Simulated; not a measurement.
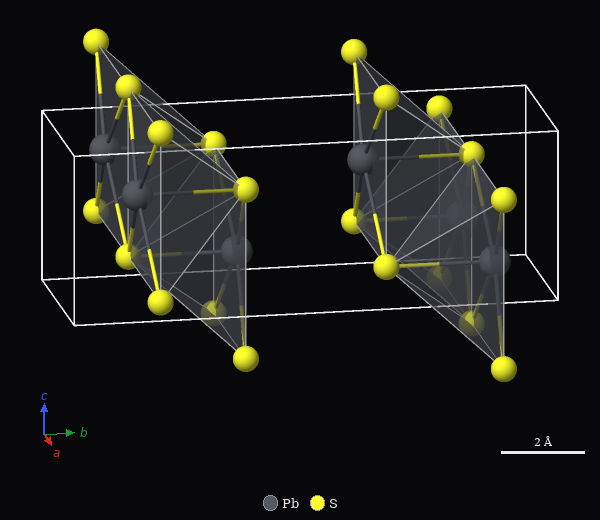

Figure 1. The structure as given in the input (polyhedral view of the cell 2 times as large as that of the calculation, set on its symmetry axes, seen slightly off an axis; polyhedra are completed across the faces of the cell).

Geometry relaxation, with input and output: PbS

The run: geometry relaxation of PbS (Cmcm, 4 atoms in the cell). Method and program: DFT, PBE, plane-wave PAW, default files, scalar-relativistic, no spin polarisation.

The structure derives from a Materials Project entry. It belongs to a series of runs on one base structure; here: ions relaxed at fixed cell.

What the program printed:
```
Warning: output.stress: scf.convergence.dr2_threshold = 1e-7 eV (the SCF's general default) is looser than the 4e-10 eV advised for a printed stress (1e-10 eV for each atom of the cell: 4). What an SCF threshold leaves in a stress goes as its square root, and in the free energy as the threshold itself, and one threshold admits the most on a small cell: of the crystals measured, under no hybrid functional and no lock of the moments, on runs that ended without the residual-converged pass, on stresses that held no estimate of that error, the worst erred by over 100 MPa in a component at 1e-7 eV an atom and by under 5 at 1e-10. Every solve of this run answers to scf.convergence.dr2_threshold, and the tensor of one is reported: a single SCF on the reported geometry and on this run's grids (its basis.xc_grid and basis.ecutrho_ratio typed), with scf.convergence.dr2_threshold at 4e-10 eV or tighter, prints it and tightens no other solve. Else set scf.convergence.dr2_threshold to 4e-10 eV or tighter. The threshold is an SCF's pass mark: one that does not reach it within its budget of iterations ends unconverged, or closes short of it on a stop that the run arms, and scf.convergence.dr2_threshold's page says what that costs each kind of run
Pb: output.efg is read without spin–orbit coupling, which moves field gradients at and beside such atoms by some per cent and up to a factor of two; PAW files take it under magnetization.noncollinear and magnetization.spin_orbit
Engine: dft, aarch64-unknown-linux-gnu
Pseudopotentials: kind: paw
Pseudopotential: Pb, paw, valence charge 14, recommended cutoff 420 eV (normal), Pb.paw
Pseudopotential: S, paw, valence charge 6, recommended cutoff 420 eV (normal), S.paw
Functional definition: PBE
  parameter kappa = 0.804
  parameter beta = 0.06672455060314922
  exchange = pbe_x(kappa = kappa, mu = beta*pi^2/3)
  correlation = pbe_c(beta = beta)
Crystal: 4 atoms, lattice volume = 106.654 Å³
Basis set: ecut = 420 eV, 2077 PW (Γ), exchange–correlation on 90×90×60 points (8 copies of the dense FFT grid, shifted against one another)
Bands: 24, of which v1, the nominal top of the filled ones, is band 20 counted from 1 (19 counted from 0)
Symmetry: 8 space group operations
Space group: Cmcm (ITA 63), of the structure as read, at distance tolerance 4.7e-5 Å
k-points: 105 of 512
Non-local potential: Pb, projectors of the file, l = 0: 2, l = 1: 2, l = 2: 2, l = 3: 2
Non-local potential: S, projectors of the file, l = 0: 2, l = 1: 2, l = 2: 2
PAW form: soft (Blöchl's): semilocal exchange-correlation on the pseudo side does not see the compensation charge
PAW one-centre angular grid: Pb, 590 points (default); XC on 64 Gauss nodes
PAW one-centre angular grid: S, 110 points (default); XC on 64 Gauss nodes
Initial density: superposition of atomic densities (neutral atoms: chi_scale 0, normalization atom), corrected by the library's trained network
Initial wavefunctions: pseudopotential atomic-orbital guess
Functional: x = pbe(κ = 0.804, μ = 0.2195149727645171), c = pbe(β = 0.06672455060314922)
SCF iter   1: F=—  HF=-25618.981436 eV  |F-HF|=—  |Δ(HF+E_count)|=         —  Δρ=9.52e-4  dr2=9.27e-4  ethr=1.77e-3  ⟨swp⟩=7.4  Hψ=12909  notcnv=0
preconditioner: auto → Resta (q_TF=auto, 2.317 Å⁻¹)  ε∞=3.6  [insulator: Δε(μ)=1.130 eV  Ē_g=13.974 eV  σ=0.010 eV  W_gap=1.00  n_scr=26 (ndim 8)  ℏωp=22.7 eV  f_vac=0.000  D(μ)=0.00/eV (n_scr^D=0)  ε∞_Penn≈3.6]
SCF iter   2: F=—  HF=-25618.979437 eV  |F-HF|=—  |Δ(HF+E_count)|=   2.00e-3  Δρ=5.75e-4  dr2=3.97e-4  ethr=2.32e-6  ⟨swp⟩=2.4  Hψ=5979  notcnv=0
SCF iter   3: F=—  HF=-25618.979619 eV  |F-HF|=—  |Δ(HF+E_count)|=   1.82e-4  Δρ=2.46e-4  dr2=6.36e-5  ethr=9.93e-7  ⟨swp⟩=2.0  Hψ=5040  notcnv=0
SCF iter   4: F=—  HF=-25618.979615 eV  |F-HF|=—  |Δ(HF+E_count)|=   4.30e-6  Δρ=1.12e-4  dr2=1.25e-5  ethr=1.59e-7  ⟨swp⟩=2.2  Hψ=4649  notcnv=0
iter 5 did not close the SCF: its close was put off for the readings that it lacked (scf_convergence_deferred on its scf_iter line)
SCF iter   5: F=-25618.979615 eV  HF=-25618.979615 eV  |F-HF|=4.03e-8  |Δ(HF+E_count)|=   1.81e-8  Δρ=2.03e-5  dr2=5.61e-7  ethr=3.11e-8  ⟨swp⟩=2.1  Hψ=4520  notcnv=0
SCF iter   6: F=-25618.979615 eV  HF=-25618.979615 eV  |F-HF|=1.13e-7  |Δ(HF+E_count)|=   2.60e-7  Δρ=1.17e-5  dr2=1.62e-7  ethr=1.40e-9  ⟨swp⟩=2.0  Hψ=8275  notcnv=0
SCF 1 converged in 6 iterations: F = -25618.979615 eV  dr2 = 1.62e-7
  greatest PAW one-centre occupation: 0.982 electrons in one spin orbital (limit 2), on the Pb atom at site 1 (counted from 0), in its partial waves of l = 2
relax step   1: F+E_penalty+E_count = -25618.97961485 eV  Δ(F+E_penalty+E_count) = +0.000e0 eV  max|allowed force component| = 1.007e-1 eV/Å  Δτ_max = 0.0000 Å  (6 SCF iters, dr2 threshold 1.00e-5 eV, accepted)
Initial density: handed on by an earlier stage of this run
Initial wavefunctions: those handed on with the density
iter 1 solved again at ethr=3.68e-6 eV; its pass at ethr=3.10e-3 eV (dr2=1.47e-3 eV) is discarded
SCF iter   1: F=—  HF=-25618.982143 eV  |F-HF|=—  |Δ(HF+E_count)|=         —  Δρ=9.49e-4  dr2=1.56e-3  ethr=3.68e-6  ⟨swp⟩=2.1  Hψ=9339  notcnv=0
preconditioner: auto → Resta (q_TF=auto, 2.317 Å⁻¹)  ε∞=3.7  [insulator: Δε(μ)=1.131 eV  Ē_g=13.966 eV  σ=0.010 eV  W_gap=1.00  n_scr=26 (ndim 8)  ℏωp=22.7 eV  f_vac=0.000  D(μ)=0.00/eV (n_scr^D=0)  ε∞_Penn≈3.7]
SCF iter   2: F=—  HF=-25618.981833 eV  |F-HF|=—  |Δ(HF+E_count)|=   3.11e-4  Δρ=5.31e-4  dr2=4.14e-4  ethr=3.68e-6  ⟨swp⟩=1.9  Hψ=2836  notcnv=0
SCF iter   3: F=—  HF=-25618.981676 eV  |F-HF|=—  |Δ(HF+E_count)|=   1.56e-4  Δρ=8.04e-5  dr2=9.50e-6  ethr=1.04e-6  ⟨swp⟩=2.0  Hψ=3176  notcnv=0
SCF iter   4: F=-25618.981680 eV  HF=-25618.981680 eV  |F-HF|=2.78e-7  |Δ(HF+E_count)|=   3.26e-6  Δρ=2.33e-5  dr2=6.12e-7  ethr=1.58e-9  ⟨swp⟩=3.8  Hψ=11645  notcnv=0
SCF 2 converged in 4 iterations: F = -25618.981680 eV  dr2 = 6.12e-7
relax step   2: F+E_penalty+E_count = -25618.98167993 eV  Δ(F+E_penalty+E_count) = -2.065e-3 eV  max|allowed force component| = 2.161e-2 eV/Å  Δτ_max = 0.0262 Å  (4 SCF iters, dr2 threshold 6.34e-7 eV, accepted)
SCF iter   1: F=—  HF=-25618.981863 eV  |F-HF|=—  |Δ(HF+E_count)|=         —  Δρ=2.26e-4  dr2=7.42e-5  ethr=2.27e-6  ⟨swp⟩=3.2  Hψ=6125  notcnv=0
preconditioner: auto → Resta (q_TF=auto, 2.317 Å⁻¹)  ε∞=3.6  [insulator: Δε(μ)=1.123 eV  Ē_g=13.970 eV  σ=0.010 eV  W_gap=1.00  n_scr=26 (ndim 8)  ℏωp=22.7 eV  f_vac=0.000  D(μ)=0.00/eV (n_scr^D=0)  ε∞_Penn≈3.6]
SCF iter   2: F=—  HF=-25618.981790 eV  |F-HF|=—  |Δ(HF+E_count)|=   7.22e-5  Δρ=1.29e-4  dr2=1.99e-5  ethr=1.85e-7  ⟨swp⟩=1.2  Hψ=3387  notcnv=0
SCF iter   3: F=—  HF=-25618.981786 eV  |F-HF|=—  |Δ(HF+E_count)|=   4.12e-6  Δρ=1.62e-5  dr2=4.13e-7  ethr=4.97e-8  ⟨swp⟩=2.0  Hψ=3137  notcnv=0
SCF iter   4: F=-25618.981786 eV  HF=-25618.981786 eV  |F-HF|=1.54e-8  |Δ(HF+E_count)|=   7.17e-8  Δρ=4.50e-6  dr2=1.90e-8  ethr=2.50e-10  ⟨swp⟩=5.0  Hψ=9883  notcnv=0
SCF 3 converged in 4 iterations: F = -25618.981786 eV  dr2 = 1.90e-8
relax step   3: F+E_penalty+E_count = -25618.98178637 eV  Δ(F+E_penalty+E_count) = -1.064e-4 eV  max|allowed force component| = 3.328e-3 eV/Å  Δτ_max = 0.0061 Å  (4 SCF iters, accepted)
```

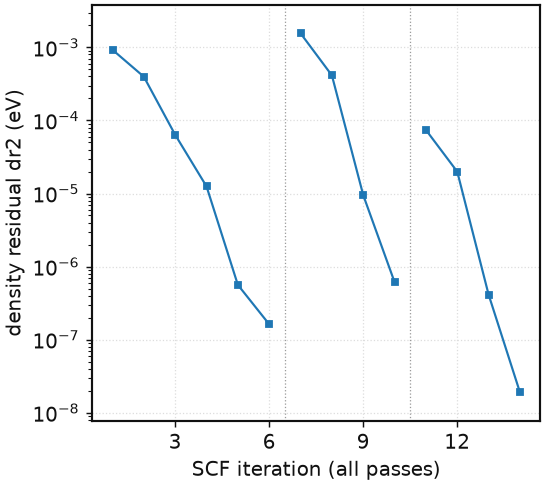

Figure 2. Convergence of the self-consistent field: density residual dr2 against the SCF iteration. The dotted lines part the SCF passes of the relaxation: geometry steps, rejected trials and re-solves on a re-selected basis. The passes take 6, 4 and 4 iterations.

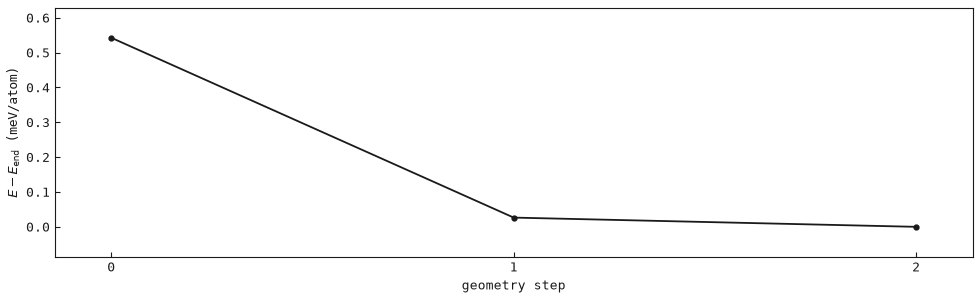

Figure 3. Progress of the relaxation, step by step (the first geometry is step 0 here and step 1 in the log).

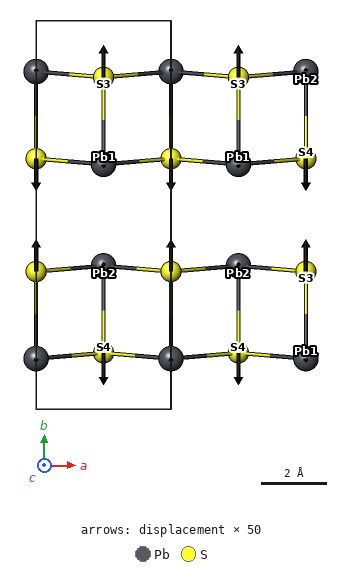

Figure 4. The starting structure with the displacements as black arrows, magnified 50 times (ball-and-stick view of the cell 2 times as large as that of the calculation, set on its symmetry axes, repeated 2 × 1 × 1, along the c axis). The largest moves, 0.020 Å, are those of S3 and S4. By element the largest moves are S 0.020 Å, Pb 0.002 Å. The cell doesn't change. Distances before and after: Pb1–S3 2.687 → 2.709 Å. The space group stays Cmcm (No. 63). Over 2 geometry steps the energy falls by 0.5 meV per atom. Largest force component: 0.1 eV/Å at the start, 0.0033 eV/Å at the end. (Atoms are counted from 1 in the order of the input.)

```
NSCF: frozen V_eff on 105 k-points
the band table was solved once a step of the walk had ended and its energy, with any forces and stress, was formed, with the checks that follow a solve (11964 applications of the Hamiltonian). They found nothing against the state; the energy, forces and stress were not computed again (output.eigenvalues in the input reference)
SCF converged after 4 iterations
Free energy (F): -25618.981786 eV
Harris-Foulkes:  -25618.981786 eV  (|F-HF|=1.54e-8)
Internal energy: -25618.981786 eV  (E = F + TS)
E sigma→0 (E₀):  -25618.981786 eV
Fermi energy:    8.135133 eV
--- Per-component energies (eV) ---
  E_band       = -124.082566
  E_kinetic    = 787.022956
  E_local      = -2516.798367  (includes V_loc(G=0)·N_el)
  E_nonlocal   = 757.241364
  E_hartree    = 980.924533
  E_xc         = -636.015723
  E_vxc        = -439.733801  (∫ρ·V_xc dr)
  E_paw        = -22008.528500  (= ΣΔE_a)
  E_vpaw       = -673.663950  (= ΣTr[D̂ρ^β])
  E_aug_tail   = 0.000098  (compensation charges beyond the density's cutoff)
  E_ewald      = -2982.828147
  E_smearing   = -0.000000  (= −TS)
  E_closure    = -0.000000  (closes the sum)
  Σ components = -25618.981786   (vs F -25618.981786, Δ=0.00e0)
--- Forces (eV/Å), atoms counted from 1 ---
  atom   1  Pb     0.00000000     0.00332751     0.00000000
  atom   2  Pb     0.00000000    -0.00332751     0.00000000
  atom   3  S      0.00000000    -0.00007026     0.00000000
  atom   4  S      0.00000000     0.00007026     0.00000000
  max |Σ_I F_I| component: 4.34e-19 eV/Å
--- Stress (GPa, compression-positive) ---
        0.869978       0.000000       0.000000
        0.000000       0.659120       0.000000
        0.000000       0.000000       0.892418
  P = ⅓ Tr σ = 0.8072 GPa (8.072 kbar)
--- PAW observables at the nuclei: V_zz in 10²¹ V/m², potentials from the cell's mean, atoms counted from 1 ---
  atom   1  Pb V_zz =   -19.930464   η = 0.1404   by run symmetry: allowed
            electrostatic potential = -17477.672215 V   contact ρ = 16532646.707536 e/Å³
  atom   2  Pb V_zz =   -19.930464   η = 0.1404   by run symmetry: allowed
            electrostatic potential = -17477.672215 V   contact ρ = 16532646.707536 e/Å³
  atom   3  S  V_zz =    -0.395023   η = 0.8554   by run symmetry: allowed   C_q = +0.6629 MHz
            electrostatic potential = -1636.295637 V   contact ρ = 19769.977201 e/Å³
  atom   4  S  V_zz =    -0.395023   η = 0.8554   by run symmetry: allowed   C_q = +0.6629 MHz
            electrostatic potential = -1636.295637 V   contact ρ = 19769.977201 e/Å³
--- Band table (eV; the first three rows and the last of 105) ---
  k-point 0: bands = ["-8.9077", "-8.8127", "-8.8065", "-8.8029", "-8.7674", "-8.7607", "-8.7528", "-8.7495", "-8.7356", "-8.6925", "-5.4413", "-3.6976", "0.7616", "1.6312", "3.3005", "4.5861", "5.1534", "5.8234", "6.0157", "6.9881", "12.0851", "12.2279", "12.4321", "13.0671"]
  k-point 1: bands = ["-8.8980", "-8.8129", "-8.8088", "-8.7944", "-8.7676", "-8.7648", "-8.7641", "-8.7405", "-8.7322", "-8.6984", "-5.3534", "-3.6970", "0.5048", "1.4058", "3.3938", "4.8545", "5.2682", "5.9216", "6.2261", "6.8921", "11.8149", "11.9918", "12.1721", "12.3919"]
  k-point 2: bands = ["-8.8745", "-8.8148", "-8.8043", "-8.7806", "-8.7804", "-8.7793", "-8.7572", "-8.7331", "-8.7276", "-8.7140", "-5.0992", "-3.7356", "0.0183", "0.8652", "3.6927", "5.3451", "5.5895", "6.1744", "6.6970", "6.7264", "10.8540", "10.9470", "11.1081", "11.9146"]
  k-point 104: bands = ["-8.8426", "-8.8426", "-8.7822", "-8.7822", "-8.7685", "-8.7685", "-8.7387", "-8.7387", "-8.7338", "-8.7338", "-4.2126", "-4.2126", "-0.5751", "-0.5751", "6.2978", "6.2978", "6.2979", "6.2979", "7.0598", "7.0598", "9.1430", "9.1430", "10.6954", "10.6954"]
--- Relaxed structure (3 steps of the walk, 3 accepted, 0 SCFs on fresh bases) ---
  F+E_penalty+E_count = -25618.98178637 eV   max|allowed force component| = 3.328e-3 eV/Å
  atoms:
    - { symbol: Pb, position: [0.8696411179935915, 0.1303588820064086, 0.7500000000000001] }
    - { symbol: Pb, position: [0.1303588820064086, 0.8696411179935915, 0.25] }
    - { symbol: S, position: [0.6435235093452247, 0.35647649065477527, 0.7500000000000001] }
    - { symbol: S, position: [0.35647649065477527, 0.6435235093452247, 0.25] }
--- Löwdin populations: 4 sites ---
  site symbol       q [e]
     0     Pb     13.4764
     1     Pb     13.4764
     2      S      6.4580
     3      S      6.4580
  spilling = 0.003280 (of n_electrons = 40.000000)
```

File populations.tsv:
```
# site	symbol	l	j	q
# orbitals = lowdin
# n_electrons = 40.000000
# spilling = 0.003280
0	Pb	0_6S	-	1.902739
0	Pb	1_6P	-	1.578168
0	Pb	2_5D	-	9.995472
1	Pb	0_6S	-	1.902739
1	Pb	1_6P	-	1.578168
1	Pb	2_5D	-	9.995472
2	S	0_3S	-	1.790286
2	S	1_3P	-	4.667734
3	S	0_3S	-	1.790286
3	S	1_3P	-	4.667734
```

Trajectory as extended XYZ (Å, eV, eV/Å), 3 frames, from step=1 to step=3:
```
4
Lattice="2.0800 -5.9913 0.0000 2.0800 5.9913 0.0000 0.0000 0.0000 4.2793" Properties=species:S:1:pos:R:3:forces:R:3 step=1 energy=-25618.97962
Pb    2.0800   -4.4268    3.2095    0.0000  -0.0770   0.0000
Pb    2.0800    4.4268    1.0698    0.0000   0.0770   0.0000
S     2.0800   -1.7399    3.2095    0.0000   0.1007   0.0000
S     2.0800    1.7399    1.0698    0.0000  -0.1007   0.0000
4
Lattice="2.0800 -5.9913 0.0000 2.0800 5.9913 0.0000 0.0000 0.0000 4.2793" Properties=species:S:1:pos:R:3:forces:R:3 step=2 energy=-25618.98168
Pb    2.0800   -4.4275    3.2095    0.0000   0.0112   0.0000
Pb    2.0800    4.4275    1.0698    0.0000  -0.0112   0.0000
S     2.0800   -1.7137    3.2095    0.0000  -0.0216   0.0000
S     2.0800    1.7137    1.0698    0.0000   0.0216   0.0000
4
Lattice="2.0800 -5.9913 0.0000 2.0800 5.9913 0.0000 0.0000 0.0000 4.2793" Properties=species:S:1:pos:R:3:forces:R:3 step=3 energy=-25618.98179
Pb    2.0800   -4.4293    3.2095    0.0000   0.0033   0.0000
Pb    2.0800    4.4293    1.0698    0.0000  -0.0033   0.0000
S     2.0800   -1.7198    3.2095    0.0000  -0.0001   0.0000
S     2.0800    1.7198    1.0698    0.0000   0.0001   0.0000
```

This output came from the following input.

Input file:
```yaml
crystal:
  lattice:
    - [2.079952695, -5.991296865, 0.0]
    - [2.079952695, 5.991296865, 0.0]
    - [0.0, 0.0, 4.27932094]
  atoms:
    - { symbol: Pb, position: [0.86943665, 0.13056335, 0.75] }
    - { symbol: Pb, position: [0.13056335, 0.86943665, 0.25] }
    - { symbol: S, position: [0.64520291, 0.35479709, 0.75] }
    - { symbol: S, position: [0.35479709, 0.64520291, 0.25] }
kpoints:
  mp_grid: { grid: [8, 8, 8] }
scf:
  occupations: { method: fermi_dirac, width: 0.01 }
hamiltonian:
  xc: pbe
  pseudopotentials: { kind: paw }
output:
  forces: true
  stress: true
  populations: true
  efg: { quadrupole_moments_barn: { S: -0.0694 }, contact_densities: true }
relax:
  f_tol: 0.02
  max_steps: 60
```

Command:
```bash
dft run input.yaml --threads 1 --pin off --max-ram 3072MiB --backend cpu --events-out ev --progress --plain --runs-dir out
```

Key numbers:

- outcome: converged
- space group (tolerance 0.01 Å): Cmcm (63)
- electrons treated: 40
- free energy: −25618.9818 eV
- Fermi energy: 8.135 eV
- gap on the k-point mesh: 1.12 eV
- pressure: 0.81 GPa
- final volume: 106.65 Å³
- field gradient V_zz (10²¹ V/m²): Pb −19.93, Pb −19.93, S −0.40, S −0.40
- largest force (length of the vector) at the end: 0.003 eV/Å
- final cell: a = 6.342 Å, b = 6.342 Å, c = 4.279 Å, α = 90.00°, β = 90.00°, γ = 141.71°
- hardware: 1 thread of Arm Neoverse V2, 24 GiB of memory available, shared host
- wall time: 36 s
- peak memory: 0.56 GiB

Remarks:

Warnings of the run: the field gradients leave out spin–orbit coupling; the SCF threshold is looser than advised for the printed stress. Spin–orbit coupling is left out, which matters for Pb.
